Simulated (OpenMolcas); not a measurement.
Run report: V⁴⁺, multiconfigurational calculation

System: V⁴⁺, among 6 point charges of −0.65 e at 1.88 Å, tetragonal octahedron (D4h), axial distortion 0.86, whose field is part of the energies.
Method: state-averaged CASSCF, active space 1 electron in the shell 3d, basis ANO-RCC-VTZP, DKH2 scalar Hamiltonian, spin-orbit coupling by RASSI with atomic mean-field integrals (OpenMolcas).

Input:
```
&GATEWAY
Coord
1

V 0.0 0.0 0.0
Basis=ANO-RCC-VTZP
Group=XYZ
NoMove
AngMom=0.0 0.0 0.0
AMFI
XField
3 Angstrom 0
1.880000 0.000000 0.000000 -0.650000
0.000000 1.880000 0.000000 -0.650000
0.000000 0.000000 1.616800 -0.650000
&SEWARD
&RASSCF
FileOrb=start.orb
Symmetry=1
Spin=2
nActEl=1 0 0
Inactive=3 6
Ras2=5 0
CIRoot=5 5 1
SDav=5
CIMx=300
Iter=120 100
PrWF=0.3
OrbListing=Nothing
MaxOrb=0
>>> COPY $Project.JobIph JOB001
&RASSI
NrOfJobIphs=1 5
1 2 3 4 5
IphNames
JOB001
EJob
SpinOrbit
DIPRint=1.0
SOCoupling=1000.0
Subsets=2
Property=9
'ANGMOM' 1 'ANGMOM' 2 'ANGMOM' 3 'MLTPL  1' 1 'MLTPL  1' 2 'MLTPL  1' 3
'AMFI' 1 'AMFI' 2 'AMFI' 3
SOProperty=3
'ANGMOM' 1 'ANGMOM' 2 'ANGMOM' 3
```

The file start.orb holds starting orbitals from an earlier step. A driver script formed the levels outside the program, from RASSI's spin-orbit matrix and the active-space energies, averaged over the components of each term or state.

Hardware: 1 thread of Arm Neoverse V1, 24 GiB of memory available, shared host.

Launched with:
```bash
OMP_NUM_THREADS=1 MOLCAS_MEM=1689 MOLCAS_PROJECT=a pymolcas a.inp > a.log  # once for each step of the input, in one work folder
```

The program's output (extracts):
```
--- SEWARD ---
Basis set label: V.ANO-RCC...6S5P3D2F1G.

      Electronic valence basis set:
      ------------------
      Associated Effective Charge  23.000000 au
      Associated Actual Charge     23.000000 au
      Nuclear Model: Point charge

      Shell  nPrim  nBasis  Cartesian Spherical Contaminant
         s      21       6        X
         p      15       5        X
         d      10       3                 X
         f       6       2                 X
         g       4       1                 X
                  Relativistic Douglas-Kroll-Hess integrals:
                    - DKH order of Hamiltonian: 2
                    - DKH order of Properties : 0
                  Atomic mean-field integrals
--- RASSCF ---
Wave function specifications:
      -----------------------------

      Number of closed shell electrons          18
      Number of electrons in active shells       1
      Max number of holes in RAS1 space          0
      Max nr of electrons in RAS3 space          0
      Number of inactive orbitals                9
      Number of active orbitals                  5
      Number of secondary orbitals              45
      Spin quantum number                      0.5
      State symmetry                             1
Orbital specifications:
      -----------------------

      Symmetry species                           1   2
                                                ag  au
      Frozen orbitals                            0   0
      Inactive orbitals                          3   6
      Active orbitals                            5   0
      RAS1 orbitals                              0   0
      RAS2 orbitals                              5   0
      RAS3 orbitals                              0   0
      Secondary orbitals                        22  23
      Deleted orbitals                           0   0
      Number of basis functions                 30  29
      Number of CSFs                             5
      Number of root(s) required                 5
      Iter CI   SX   CI       RASSCF       Energy    max ROT     max BLB   max BLB  Level Ln srch  Step   QN
          iter iter root      energy       change     param      element    value   shift minimum  type update
 Nr of preliminary CI iterations:   1
        1   1    9    0  -949.04305431    0.00E+00   3.36E-01*   6  12 2 -5.39E-01*  0.00   0.00    SX    NO
        2   1    8    0  -949.31801216   -2.75E-01*  5.44E-02    3  11 1 -1.06E-01*  0.12   0.00    SX    NO
        3   1    8    0  -949.32543434   -7.42E-03*  2.76E-02    6  12 2 -1.90E-02*  0.07   0.00    SX    NO
        4   1    7    0  -949.32591293   -4.79E-04* -1.28E-02    4  10 2  5.78E-03*  0.09   0.00    SX    NO
        5   1    7    0  -949.32597994   -6.70E-05* -4.26E-03    6  12 2 -1.64E-03*  0.08   0.69    QN   YES
        6   1    6    0  -949.32599765   -1.77E-05*  1.61E-04    6  12 2 -1.75E-04*  0.08   1.01    QN   YES
        7   1    5    0  -949.32599768   -2.84E-08* -4.45E-05    4  10 2  4.47E-05   0.08   0.78    QN   YES
        8   1    4    0  -949.32599768   -2.74E-09  -7.15E-06    3  11 1 -3.66E-06   0.08   0.97    QN   YES
      Convergence after  8 iterations
        9   1    4    0  -949.32599768   -2.32E-11  -7.15E-06    6  12 2 -1.49E-06   0.08   0.97    QN   YES
      Natural orbitals and occupation numbers for root  1
      sym 1:   1.000000   0.000000   0.000000   0.000000  -0.000000
      Natural orbitals and occupation numbers for root  2
      sym 1:   0.000000   0.000000   0.000000   1.000000   0.000000
      Natural orbitals and occupation numbers for root  3
      sym 1:   0.000000   1.000000   0.000000   0.000000   0.000000
::    RASSCF root number  1 Total energy:   -949.33488567
::    RASSCF root number  2 Total energy:   -949.32806709
::    RASSCF root number  3 Total energy:   -949.32806709
::    RASSCF root number  4 Total energy:   -949.32661022
::    RASSCF root number  5 Total energy:   -949.31235834
--- RASSI ---
SPIN-FREE ENERGIES:
  (Shifted by EMIN (a.u.) =       -949.3348856674)

 SF State       Relative EMIN(au)   Rel lowest level(eV)    D:o, cm**(-1)      L_eff

     1             0.0000000000        0.0000000000              0.0000         2.0
     2             0.0068185736        0.1855428391           1496.5039         2.0
     3             0.0068185736        0.1855428391           1496.5039         2.0
     4             0.0082754468        0.2251863797           1816.2506         2.0
     5             0.0225273253        0.6129997491           4944.1764         2.0
     Dipole printing threshold changed to   1.00000000E+00
Eigenvalues of complex Hamiltonian:
   -----------------------------------
  (Shifted by EMIN (a.u.) =       -949.3348856674)

 SO State       Relative EMIN(au)   Rel lowest level(eV)    D:o, cm**(-1)     J-value

     1            -0.0002471552        0.0000000000              0.0000         1.1
     2            -0.0002471552        0.0000000000              0.0000         1.1
     3             0.0061512002        0.1741081203           1404.2767         1.8
     4             0.0061512002        0.1741081203           1404.2767         1.8
     5             0.0071235715        0.2005676895           1617.6875         1.6
     6             0.0071235715        0.2005676895           1617.6875         1.6
     7             0.0087703620        0.2453791431           1979.1163         1.6
     8             0.0087703620        0.2453791431           1979.1163         1.6
     9             0.0226419407        0.6228440274           5023.5759         2.2
    10             0.0226419407        0.6228440274           5023.5759         2.2
Weights of the five most important spin-orbit-free states for each spin-orbit state.

 SO State  Total energy (au)           Spin-free states, spin, and weights
 -------------------------------------------------------------------------------------------------------
    1        -0.000247       1 0.5  0.9676    4 0.5  0.0192    2 0.5  0.0066    3 0.5  0.0066    5 0.5  0.0000
    2        -0.000247       1 0.5  0.9676    4 0.5  0.0192    2 0.5  0.0066    3 0.5  0.0066    5 0.5  0.0000
    3         0.006151       3 0.5  0.4965    2 0.5  0.4965    5 0.5  0.0070    4 0.5  0.0000    1 0.5  0.0000
    4         0.006151       3 0.5  0.4965    2 0.5  0.4965    5 0.5  0.0070    4 0.5  0.0000    1 0.5  0.0000
    5         0.007124       2 0.5  0.3886    3 0.5  0.3886    4 0.5  0.1955    1 0.5  0.0273    5 0.5  0.0000
    6         0.007124       2 0.5  0.3886    3 0.5  0.3886    4 0.5  0.1955    1 0.5  0.0273    5 0.5  0.0000
    7         0.008770       4 0.5  0.7853    2 0.5  0.1048    3 0.5  0.1048    1 0.5  0.0051    5 0.5  0.0000
    8         0.008770       4 0.5  0.7853    2 0.5  0.1048    3 0.5  0.1048    1 0.5  0.0051    5 0.5  0.0000
    9         0.022642       5 0.5  0.9930    3 0.5  0.0035    2 0.5  0.0035    1 0.5  0.0000    4 0.5  0.0000
   10         0.022642       5 0.5  0.9930    3 0.5  0.0035    2 0.5  0.0035    1 0.5  0.0000    4 0.5  0.0000
 -------------------------------------------------------------------------------------------------------
```

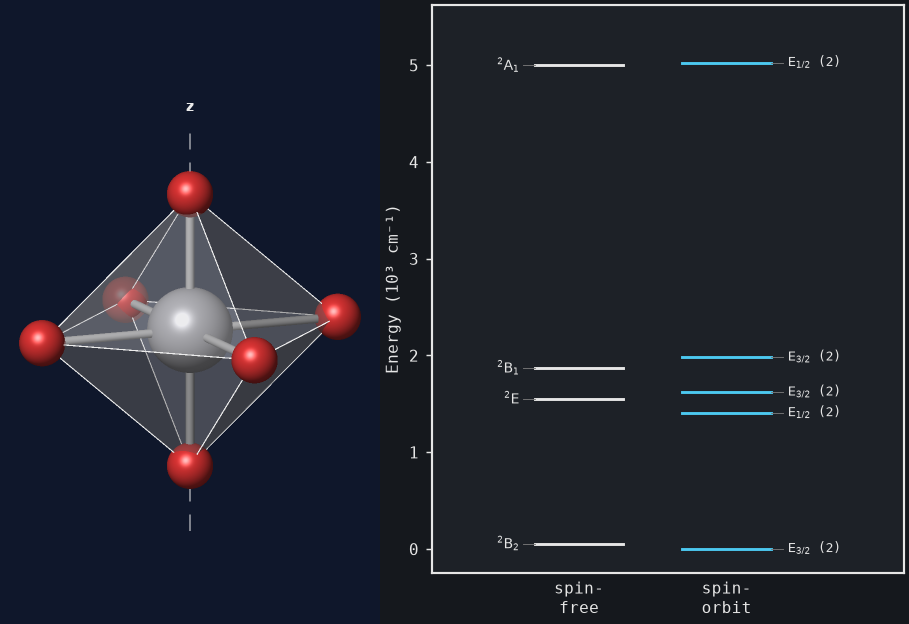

**Figure 1.** V⁴⁺ (3d) among 6 point charges of −0.65 e at 1.88 Å, arranged as: tetragonal octahedron (D4h), axial distortion 0.86, with its levels. Labels give the representation in O, Td, D4 or D3 as the site allows (double group for half-integer spin) where it could be assigned and, in brackets, the degeneracy; spin-free states, where drawn, share the zero of the spin-orbit levels. The ground level is E₃/₂, a Kramers doublet, 100 % from states of spin multiplicity 2. Its principal g values are 0.83, 1.62 and 1.62, easy-plane. The next level lies at 1,400 cm⁻¹ (E₁/₂). The lowest spin-free state is ²B₂, from the free-ion D term; of the same spin there follow at 1,500 cm⁻¹ (²E), 1,820 cm⁻¹ (²B₁) and 4,940 cm⁻¹ (²A₁) above it.

Summary:

- outcome: converged
- energy of the lowest spin-free term: −949.33489 hartree
- energy of the lowest spin-orbit level: −949.33513 hartree
- largest spread among components of a term: 0.0 cm⁻¹
- wall time: 1.7 s
- peak memory: 0.35 GiB

Remarks:

To bear in mind: point charges lack covalency, field too small at true ligand charges.
